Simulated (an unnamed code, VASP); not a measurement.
**Bi2Pd (Urvantsevite): VASP beside the unnamed code**

Wanted: the spread between two codes on one cell, functional and k mesh. The cell comes out of the VASP series on this material, whose earlier steps may have relaxed, scaled or displaced it; both programs get it as it stands.

Method: plane waves, with VASP 6.6.1 beside it; relaxation of cell and atoms at PBEsol with D3(BJ), in the unnamed code.

## Step 1: The structure

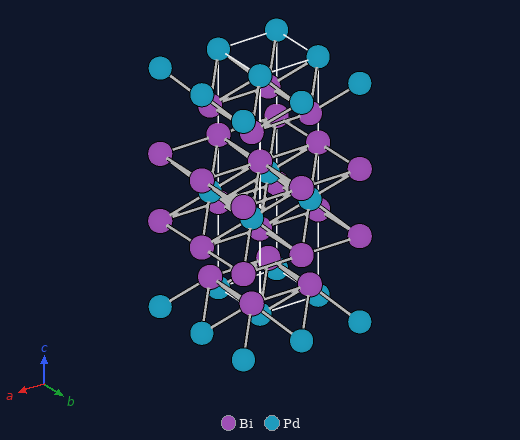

Start, viewed from a free direction; bismuth purple, palladium blue. 2×2×1 cells are drawn. This picture shows the conventional cell, with its axes. Some periodic images of atoms are drawn too.

Structure file:

```xyz
3
Lattice="-1.6574 1.6574 6.2146 1.6574 -1.6574 6.2146 1.6574 1.6574 -6.2146" Properties=species:S:1:pos:R:3 pbc="T T T"
Bi    0.0000    0.0000    7.9635
Bi    0.0000    0.0000    4.4657
Pd    0.0000    0.0000    0.0000
```

## Step 2: VASP: relaxation of cell and atoms, PBEsol with D3(BJ)

The relaxed volume is the usual yardstick between codes: its relative difference is about their pressure difference at one cell divided by the bulk modulus.

Lines of VASP's logs that name or quote its potential files are left out.

INCAR

```
SYSTEM = Bi2Pd
PREC = Accurate
ENCUT = 450
EDIFF = 1E-06
NELM = 100
ISMEAR = 1
SIGMA = 0.1
LREAL = .FALSE.
ALGO = Normal
GGA = PS
IVDW = 12
NBANDS = 26
LORBIT = 11
LWAVE = .FALSE.
LCHARG = .FALSE.
KPAR = 2
IBRION = 2
NSW = 50
ISIF = 3
EDIFFG = -0.01
```

POSCAR

```
Bi2Pd
1.0
   -1.6574339713      1.6574339713      6.2146410279
    1.6574339713     -1.6574339713      6.2146410279
    1.6574339713      1.6574339713     -6.2146410279
Bi Pd
2 1
Direct
    0.6407075168      0.6407075168      0.0000000000
    0.3592924832      0.3592924832      0.0000000000
    0.0000000000      0.0000000000      0.0000000000
```

KPOINTS

```
Automatic mesh
0
Gamma
12 12 12
0 0 0
```

The projector-augmented-wave data sets are Bi_d and Pd (PBE family, release 64).

The run is started by

```bash
$ mpirun -np 2 vasp_std
```

Numbers of over 12 decimals in the logs are rounded to 6 here.

The program printed:

```text
[banner, memory and clock lines left out]
running    2 mpi-ranks, on    1 nodes
 distrk:  each k-point on    1 cores,    2 groups
 distr:  one band on    1 cores,    1 groups

 POSCAR found type information on POSCAR BiPd
 POSCAR found :  2 types and       3 ions
|                                                                             |
|               ----> ADVICE to this user running VASP <----                  |
|                                                                             |
|     You enforced a specific xc type in the INCAR file but a different       |
|     [... a line on the potential file left out ...]
|     I HOPE YOU KNOW WHAT YOU ARE DOING!                                     |
|                                                                             |

 LDA part: xc-table for (Slater+PW92), standard interpolation
 POSCAR, INCAR and KPOINTS ok, starting setup
 FFT: planning ... GRIDC
 FFT: planning ... GRID_SOFT
 FFT: planning ... GRID
 WAVECAR not read
 entering main loop
       N       E                     dE             d eps       ncg     rms          rms(c)
DAV:   1     0.397939825177E+03    0.39794E+03   -0.19279E+04  8518   0.177E+03
DAV:   2     0.195205394631E+02   -0.37842E+03   -0.37117E+03  8624   0.469E+02
DAV:   3    -0.142756438444E+02   -0.33796E+02   -0.33352E+02 10188   0.154E+02
DAV:   4    -0.153904917240E+02   -0.11148E+01   -0.11125E+01 10184   0.292E+01
DAV:   5    -0.154366200602E+02   -0.46128E-01   -0.46123E-01 11672   0.539E+00    0.507E+00
DAV:   6    -0.152668233928E+02    0.16980E+00   -0.34376E-01  9298   0.476E+00    0.259E+00
DAV:   7    -0.152314738729E+02    0.35350E-01   -0.16383E-01 10050   0.323E+00    0.110E+00
DAV:   8    -0.152212400372E+02    0.10234E-01   -0.62631E-02  9940   0.165E+00    0.357E-01
DAV:   9    -0.152204310719E+02    0.80897E-03   -0.57988E-03 11510   0.669E-01    0.677E-02
DAV:  10    -0.152203863095E+02    0.44762E-04   -0.52396E-04  9220   0.167E-01    0.251E-02
DAV:  11    -0.152203841258E+02    0.21837E-05   -0.54735E-05 10956   0.544E-02    0.342E-03
DAV:  12    -0.152203838276E+02    0.29819E-06   -0.27022E-06  7738   0.140E-02
   1 F= -.17034563E+02 E0= -.17034820E+02  d E =-.170346E+02
 curvature:   0.00 expect dE= 0.000E+00 dE for cont linesearch  0.000E+00
 trial: gam= 0.00000 g(F)=  0.123E-05 g(S)=  0.122E-04 ort = 0.000E+00 (trialstep = 0.100E+01)
 search vector abs. value=  0.134E-04
 reached required accuracy - stopping structural energy minimisation
```

Hardware: 2 MPI ranks of Intel Xeon 6975P-C (Granite Rapids), shared host.

Parts of OUTCAR (step 2):

```text
ion  position               nearest neighbor table
   1  0.641  0.641  0.000-   3 2.92   3 2.92   3 2.92   3 2.92   2 3.50   2 3.59   2 3.59   2 3.59
                             2 3.59
   2  0.359  0.359  0.000-   3 2.92   3 2.92   3 2.92   3 2.92   1 3.50   1 3.59   1 3.59   1 3.59
                             1 3.59
   3  0.000  0.000  0.000-   1 2.92   1 2.92   1 2.92   2 2.92   1 2.92   2 2.92   2 2.92   2 2.92

  LATTYP: Found a body centered tetragonal cell.
 ALAT       =     3.3148679426
 C/A-ratio  =     3.7495557202

 Subroutine GETGRP returns: Found 16 space group operations
 (whereof 16 operations were pure point group operations)

The static configuration has the point symmetry D_4h.

 Found    163 irreducible k-points:

   k-points           NKPTS =    163   k-points in BZ     NKDIM =    163   number of bands    NBANDS=     26

   dimension x,y,z NGX =    48 NGY =   48 NGZ =   48
   dimension x,y,z NGXF=    96 NGYF=   96 NGZF=   96

   ENCUT  =  450.0 eV  33.07 Ry    5.75 a.u.  11.49 11.49 11.49*2*pi/ulx,y,z

   NELECT =      40.0000    total number of electrons

 k-points in reciprocal lattice and weights: Automatic mesh
   0.00000000  0.00000000  0.00000000       0.001
   0.08333333  0.00000000  0.00000000       0.005
   0.16666667  0.00000000 -0.00000000       0.005
   0.25000000  0.00000000 -0.00000000       0.005
   0.33333333  0.00000000 -0.00000000       0.005
   0.41666667  0.00000000 -0.00000000       0.005
   0.50000000  0.00000000 -0.00000000       0.002
   0.08333333  0.08333333  0.00000000       0.005
   0.16666667  0.08333333 -0.00000000       0.009
[...]
-0.41666667 -0.41666667  0.41666667       0.001
   0.50000000  0.50000000  0.50000000       0.001

 average (electrostatic) potential at core
       1-100.9663       2-100.9663       3 -70.8258

 E-fermi :  10.0482

 k-point     1 :       0.0000    0.0000    0.0000
  band No.  band energies     occupation
    ...
     14       5.8556      2.00000
     15       6.6420      2.00000
     16       6.6420      2.00000
     17       7.0610      2.00000
     18       7.3036      2.00000
     19      12.1988      0.00000
     20      12.6492      0.00000
     21      12.6492      0.00000
     22      13.0506      0.00000
     23      13.0506      0.00000
    ...

 k-point     2 :       0.0833    0.0000    0.0000
  band No.  band energies     occupation
    ...
     14       5.8773      2.00000
     15       6.5955      2.00000
     16       6.6705      2.00000
     17       7.0660      2.00000
     18       7.2400      2.00000
     19      11.1199     -0.00000
     20      11.7167     -0.00000
     21      12.7040      0.00000
     22      13.1023      0.00000
     23      13.2196      0.00000
    ...

 k-point     3 :       0.1667    0.0000   -0.0000
  band No.  band energies     occupation
    ...
     15       6.4565      2.00000
     16       6.7473      2.00000
     17       7.0769      2.00000
     18       7.0779      2.00000
     19       9.3173      2.00000
     20      10.2300     -0.02751
     21      12.8995      0.00000
     22      13.1899      0.00000
     23      13.6579      0.00000
     24      16.5483      0.00000
    ...

 Edisp (eV)   -1.81418

  Total       0.00448     0.00448     0.02678     0.00000     0.00000    -0.00000
  in kB       0.10506     0.10506     0.62821     0.00000     0.00000    -0.00000
  external pressure =        0.28 kB  Pullay stress =        0.00 kB

  energy-cutoff  :      450.00
  volume of cell :       68.29
      direct lattice vectors                 reciprocal lattice vectors
    -1.657433971  1.657433971  6.214641028     0.000000000  0.301671143  0.080455170
     1.657433971 -1.657433971  6.214641028     0.301671143  0.000000000  0.080455170
     1.657433971  1.657433971 -6.214641028     0.301671143  0.301671143  0.000000000

 POSITION                                       TOTAL-FORCE (eV/Angst)
 -----------------------------------------------------------------------------------
      0.00000      0.00000      7.96353         0.000000      0.000000      0.003569
      0.00000      0.00000      4.46575         0.000000      0.000000     -0.003569
      0.00000      0.00000      0.00000        -0.000000     -0.000000      0.000000
 -----------------------------------------------------------------------------------
    total drift:                                0.000000     -0.000000      0.000000

  FREE ENERGIE OF THE ION-ELECTRON SYSTEM (eV)
  ---------------------------------------------------
  free  energy   TOTEN  =       -17.0345633381 eV

  energy  without entropy=      -17.0353346133  energy(sigma->0) =      -17.03482043

 reached required accuracy - stopping structural energy minimisation

 total charge
# of ion       s       p       d       tot
------------------------------------------
    1        1.543   1.323   9.946  12.813
    2        1.543   1.323   9.946  12.813
    3        0.415   0.417   8.635   9.466
--------------------------------------------------
tot          3.501   3.064  28.527  35.092

[... 3 further parts left out ...]
```

CONTCAR:

```
Bi2Pd
   1.00000000000000
    -1.6574339712999999    1.6574339712999999    6.2146410278999999
     1.6574339712999999   -1.6574339712999999    6.2146410278999999
     1.6574339712999999    1.6574339712999999   -6.2146410278999999
  Bi              Pd
     2     1
Direct
     0.6407075167999992    0.6407075167999992    0.0000000000000000
     0.3592924832000008    0.3592924832000008    0.0000000000000000
     0.0000000000000000    0.0000000000000000    0.0000000000000000
```

## Step 3: unnamed code: relaxation of cell and atoms, PBEsol with D3(BJ)

The unnamed code runs on its default PAW (the set named soft_2) files.

The same cell, functional, mesh and smearing now go to the unnamed code, which takes its cutoff from its data sets.

input.yaml

```yaml
crystal:
  lattice:
    - [-1.6574339713, 1.6574339713, 6.2146410279]
    - [1.6574339713, -1.6574339713, 6.2146410279]
    - [1.6574339713, 1.6574339713, -6.2146410279]
  atoms:
    - { symbol: Bi, position: [0.6407075168, 0.6407075168, 0.0] }
    - { symbol: Bi, position: [0.3592924832, 0.3592924832, 0.0] }
    - { symbol: Pd, position: [0.0, 0.0, 0.0] }
hamiltonian:
  xc: pbesol
  pseudopotentials: { kind: paw }
  dispersion: d3bj
kpoints:
  mp_grid: { grid: [12, 12, 12] }
scf:
  occupations: { method: methfessel_paxton, width: 0.1 }
relax:
  f_tol: 0.01
  max_steps: 60
  cell: { stress_tol: 0.05 }
output:
  forces: true
  stress: true
```

The run is started by

```bash
$ dft run input.yaml --threads 4 --pin off --max-ram 9216MiB --backend cpu --events-out ev --progress --plain --runs-dir out
```

The program printed:

```text
basis.fft_grid_basis auto: the FFT boxes are laid along the combinations [[1, 0, 1], [0, 1, 1], [0, 0, 1]] of the cell's own vectors, 3.315, 3.315 and 6.642 Å long. The dense box has 24×24×45 points. Along the cell's own vectors, as sized, it would have 45×45×45, 3.52 times as many. Of the 16 symmetry operations that the crystal satisfies within crystal.symmetry.tolerance (time reversal apart; of a slab, those that k [...]
Engine: dft, x86_64-unknown-linux-gnu
Pseudopotentials: kind: paw
Pseudopotential: Bi, paw, valence charge 15, recommended cutoff 420 eV (normal), Bi.paw
Pseudopotential: Pd, paw, valence charge 18, recommended cutoff 420 eV (normal), Pd.paw
Functional definition: PBEsol
  exchange = pbesol_x
  correlation = pbesol_c
Crystal: 3 atoms, lattice volume = 68.289 Å³
Basis set: ecut = 420 eV, 1353 PW (Γ), FFT grids on a1+a3, a2+a3, a3, exchange–correlation on 48×48×90 points (8 copies of the dense FFT grid, shifted against one another)
Bands: 29, of which v1, the nominal top of the filled ones, is band 24 counted from 1 (23 counted from 0)
Symmetry: 16 space group operations
Space group: I4/mmm (ITA 139), of the structure as read, at distance tolerance 4.1e-5 Å
k-points: 163 of 1728
Non-local potential: Bi, projectors of the file, l = 0: 2, l = 1: 2, l = 2: 2, l = 3: 2
Non-local potential: Pd, projectors of the file, l = 0: 2, l = 1: 2, l = 2: 2, l = 3: 1
PAW form: soft (Blöchl's): semilocal exchange-correlation on the pseudo side does not see the compensation charge
PAW frozen core: Bi, regenerated for the run's functional, and the local potential with it (the file was generated under x = pbe(κ = 0.804, μ = 0.219515), c = pbe(β = 0.066725))
PAW frozen core: Pd, regenerated for the run's functional, and the local potential with it (the file was generated under x = pbe(κ = 0.804, μ = 0.219515), c = pbe(β = 0.066725))
PAW one-centre angular grid: Bi, 590 points (default); XC on 64 Gauss nodes
PAW one-centre angular grid: Pd, 590 points (default); XC on 64 Gauss nodes
Initial density: superposition of atomic densities (neutral atoms: chi_scale 0, normalization atom), corrected by the library's trained network
Initial wavefunctions: pseudopotential atomic-orbital guess
Functional: x = pbesol(κ = 0.804, μ = 0.123457), c = pbesol(β = 0.046)
SCF iter   1: F=—  HF=-31393.131676 eV  |F-HF|=—  |Δ(HF+E_count)|=         —  Δρ=7.83e-3  dr2=6.28e-2  ethr=1.77e-3  ⟨swp⟩=6.3  Hψ=19164  notcnv=0
preconditioner: auto → Kerker (q_TF=auto, 2.573 Å⁻¹)  [metal: Δε(μ)=0.051 eV  Ē_g=17.500 eV  σ=0.100 eV  W_gap=0.38  n_scr=20 (ndim 8)  ℏωp=28.4 eV  f_vac=0.000  D(μ)=0.76/eV (n_scr^D=2)]
SCF iter   2: F=—  HF=-31393.124028 eV  |F-HF|=—  |Δ(HF+E_count)|=   7.65e-3  S|Δr|=    0.00e0  Δρ=2.26e-3  dr2=2.47e-3  ethr=1.31e-4  ⟨swp⟩=2.0  Hψ=7129  notcnv=0
SCF iter   3: F=—  HF=-31393.123787 eV  |F-HF|=—  |Δ(HF+E_count)|=   2.41e-4  S|Δr|=    0.00e0  Δρ=1.04e-3  dr2=8.49e-4  ethr=5.14e-6  ⟨swp⟩=2.0  Hψ=5917  notcnv=0
SCF iter   4: F=—  HF=-31393.123641 eV  |F-HF|=—  |Δ(HF+E_count)|=   1.46e-4  S|Δr|=    0.00e0  Δρ=2.30e-4  dr2=9.10e-5  ethr=1.77e-6  ⟨swp⟩=2.5  Hψ=7384  notcnv=0
SCF iter   5: F=—  HF=-31393.123620 eV  |F-HF|=—  |Δ(HF+E_count)|=   2.09e-5  S|Δr|=    0.00e0  Δρ=4.38e-5  dr2=4.78e-6  ethr=1.90e-7  ⟨swp⟩=2.1  Hψ=5916  notcnv=0
SCF iter   6: F=—  HF=-31393.123619 eV  |F-HF|=—  |Δ(HF+E_count)|=   9.55e-7  S|Δr|=    0.00e0  Δρ=1.44e-5  dr2=3.56e-7  ethr=9.96e-9  ⟨swp⟩=2.0  Hψ=6031  notcnv=0
SCF iter   7: F=-31393.123619 eV  HF=-31393.123619 eV  |F-HF|=1.10e-8  |Δ(HF+E_count)|=   3.17e-8  S|Δr|=    0.00e0  Δρ=3.21e-6  dr2=1.73e-8  ethr=2.08e-10  ⟨swp⟩=5.0  Hψ=17941  notcnv=0
SCF 1 converged in 7 iterations: F = -31393.123619 eV  dr2 = 1.73e-8
  greatest PAW one-centre occupation: 0.999 electrons in one spin orbital (limit 2), on the Pd atom at site 2 (counted from 0), in its partial waves of l = 0
relax step   1: F+E_penalty+E_count = -31393.12361884 eV  Δ(F+E_penalty+E_count) = +0.000e0 eV  max|allowed force component| = 6.702e-3 eV/Å  Δτ_max = 0.0000 Å  P = -0.057 GPa  Ω = 68.289 Å³  (7 SCF iters, dr2 threshold 1.00e-7 eV, accepted)
[...]
relax step   2: F+E_penalty+E_count = -31393.12362979 eV  Δ(F+E_penalty+E_count) = -1.095e-5 eV  max|allowed force component| = 1.180e-2 eV/Å  Δτ_max = 0.0015 Å  P = +0.077 GPa  Ω = 68.230 Å³  energy of the carried Pulay correction = +1.486e-5 eV  (5 SCF iters, dr2 threshold 1.42e-8 eV, rejected (line search))
[...]
relax step   3: F+E_penalty+E_count = -31393.12363993 eV  Δ(F+E_penalty+E_count) = -2.109e-5 eV  max|allowed force component| = 8.027e-4 eV/Å  Δτ_max = 0.0004 Å  P = -0.002 GPa  Ω = 68.261 Å³  energy of the carried Pulay correction = +6.948e-6 eV  (7 SCF iters, accepted)
[...]
relax step   4: F+E_penalty+E_count = -31393.12363190 eV  Δ(F+E_penalty+E_count) = +8.030e-6 eV  max|allowed force component| = 8.012e-4 eV/Å  Δτ_max = 0.0000 Å  P = -0.002 GPa  Ω = 68.261 Å³  stress off target by 1.33e-2 GPa  SCF on the basis re-selected at this cell (its energy is not comparable with the rows above)  (3 SCF iters)
basis re-selected at this cell: Δ(F+E_penalty+E_count) = +8.030e-6 eV, ΔP = +0.000 GPa vs the last step (what re-selecting the basis moved, of the pressure what is left beyond the Pulay correction that the steps carried, after the strain that the cell walked since its last selection, with what the two solves' SCF thresholds leave and, on support functions, any second-order correction that the steps lacked; it is no m [...]
SCF converged after 3 iterations
Stability not checked: this state was not tested for a lower state beside it, because cold or Methfessel-Paxton smearing, or corrected tetrahedra, fill the levels in a way that the test cannot read (fill_not_monotonic; see scf.lower_state_search)
Free energy (F): -31393.123632 eV
Harris-Foulkes:  -31393.123632 eV  (|F-HF|=0.00e0)
Internal energy: -31393.124364 eV  (E = F + TS)
E sigma→0 (E₀):  -31393.123815 eV
Entropy (-TS):   0.000732 eV (0.244 meV/atom)
Fermi energy:    15.713488 eV
--- Per-component energies (eV) ---
  E_band       = -281.542302
  E_kinetic    = 1124.561903
  E_local      = -5138.961256  (includes V_loc(G=0)·N_el)
  E_nonlocal   = 1344.851868
  E_hartree    = 1898.529584
  E_xc         = -470.984263
  E_vxc        = -503.093405  (∫ρ·V_xc dr)
  E_paw        = -24705.155865  (= ΣΔE_a)
  E_vpaw       = -905.959690  (= ΣTr[D̂ρ^β])
  E_aug_tail   = -0.000739  (compensation charges beyond the density's cutoff)
  E_ewald      = -5444.632135
  E_disp       = -1.815489  (pairwise vdW)
  E_core_change = 0.482029  (= ΣΔE_core)
  E_smearing   = 0.000732  (= −TS)
  E_closure    = 0.000000  (closes the sum)
  Σ components = -31393.123632   (vs F -31393.123632, Δ=0.00e0)
--- Forces (eV/Å), atoms counted from 1 ---
  atom   1  Bi     0.00000000     0.00000000    -0.00080119
  atom   2  Bi     0.00000000     0.00000000     0.00080119
  atom   3  Pd    -0.00000000     0.00000000    -0.00000000
  max |Σ_I F_I| component: 3.16e-30 eV/Å
--- Stress (GPa, compression-positive) ---
       -0.009436       0.000000       0.000000
        0.000000      -0.009436       0.000000
        0.000000      -0.000000       0.013288
  P = ⅓ Tr σ = -0.0019 GPa (-0.019 kbar)
--- Relaxed structure (3 steps of the walk, 2 accepted, 1 SCFs on fresh bases) ---
  F+E_penalty+E_count = -31393.12363190 eV   max|allowed force component| = 8.012e-4 eV/Å   (the final SCF, on the basis selected at the relaxed cell)
  cell:  # Å, volume = 68.2610 Å³
    - [-1.656921, 1.656921, 6.215972]
    - [1.656921, -1.656921, 6.215972]
    - [1.656921, 1.656921, -6.215972]
  atoms:
    - { symbol: Bi, position: [0.640672, 0.640672, 0] }
    - { symbol: Bi, position: [0.359328, 0.359328, 0] }
    - { symbol: Pd, position: [0, 0, 0] }
```

The job ended after 9.5 s (4 threads of Intel Xeon Platinum 8375C at 2.90GHz (Ice Lake), shared host; peak memory 0.64 GiB; 36 s of CPU time).

## Step 4: Comparison

Known differences besides the PAW data sets themselves: both relaxations stop at a tolerance, which leaves soft axes loose, and VASP keeps its plane-wave basis; the data sets hold 48 valence electrons in the unnamed code (default PAW (the set named soft_2) files) and 40 in VASP; the cutoff is 420 eV in the unnamed code and 450 eV in VASP; the unnamed code makes its cores anew for this functional, VASP keeps those of its PBE data sets; VASP leaves aspherical gradient terms in its spheres out (LASPH is not set), the unnamed code keeps them; the unnamed code adds a Pulay correction to the stress that steers its cell, VASP none. Total energies have different zeros and are not compared.

The two programs side by side:

```csv
quantity,unnamed code,VASP,difference
volume (Å³),68.26,68.29,-0.04 %
"edge a after relaxation, in the typed setting (Å)",6.643,6.642,+0.02 %
```

The walks stopped with 0.00 GPa left in the unnamed code and 0.03 GPa in VASP; each walk ends within a tolerance, so the volume difference is uncertain by about these residues over the bulk modulus, most in soft cells.

## Step 5: Outcome

| Quantity | Value |
| --- | --- |
| difference in volume (relaxation of cell and atoms, PBEsol with D3(BJ)) | -0.040 % |

What this shows: The difference in volume is -0.040 % (relaxation of cell and atoms, PBEsol with D3(BJ)), within the 1.2 % picked in this series as the mark of a large difference, as far as the stopping tolerances let one tell. How closely two codes agree says nothing of how well the functional describes the real material.

[Lines on the potential files, build, host, timing and source positions are cut from VASP's logs without a mark.]

[Logs are printed without paths, hosts, clocks, repeated set-up lines and the standing remarks that a program may print on its own settings, such as how far it seeks lower states.]

[Hosts, paths, dates, database ids (printed as entryN), source tags and the programs' standing remarks are cut or masked in the printed files.]
